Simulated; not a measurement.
# Structure of TiRh₃

TiRh₃, cubic, space group Pm3̄m (No. 221), a = 3.800 Å. The picture shows the structure after relaxing cell and atoms with PBEsol.

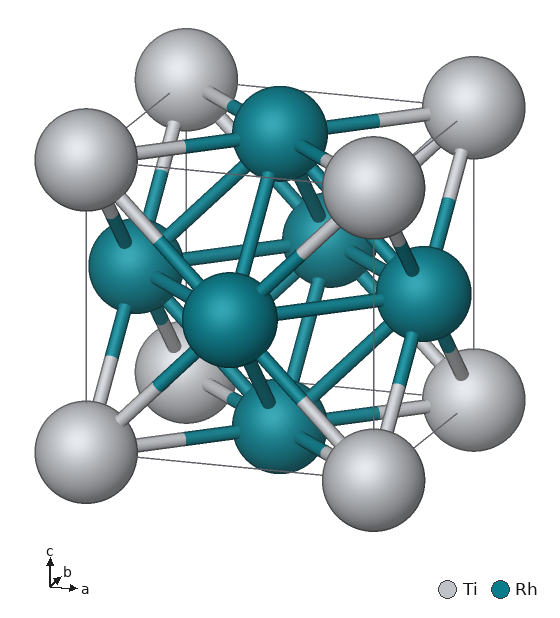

The frame is the conventional cell.

Around each Ti lie twelve Rh, at the corners of a regular cuboctahedron, 2.69 Å away. Around each Rh lie eight Rh and four Ti, at the corners of a regular cuboctahedron, 2.69 Å away.

The conventional cell holds 1 formula unit in 54.9 Å³, which makes a density of 10.79 g/cm³. The run says nothing on whether this crystal structure is the stable one.

Measured cost: 24 s on 1 thread of Arm Neoverse V2, shared host (cell relaxation, PBEsol, TiRh3, 4 atoms, k-mesh 10×10×10, cutoff 420 eV).
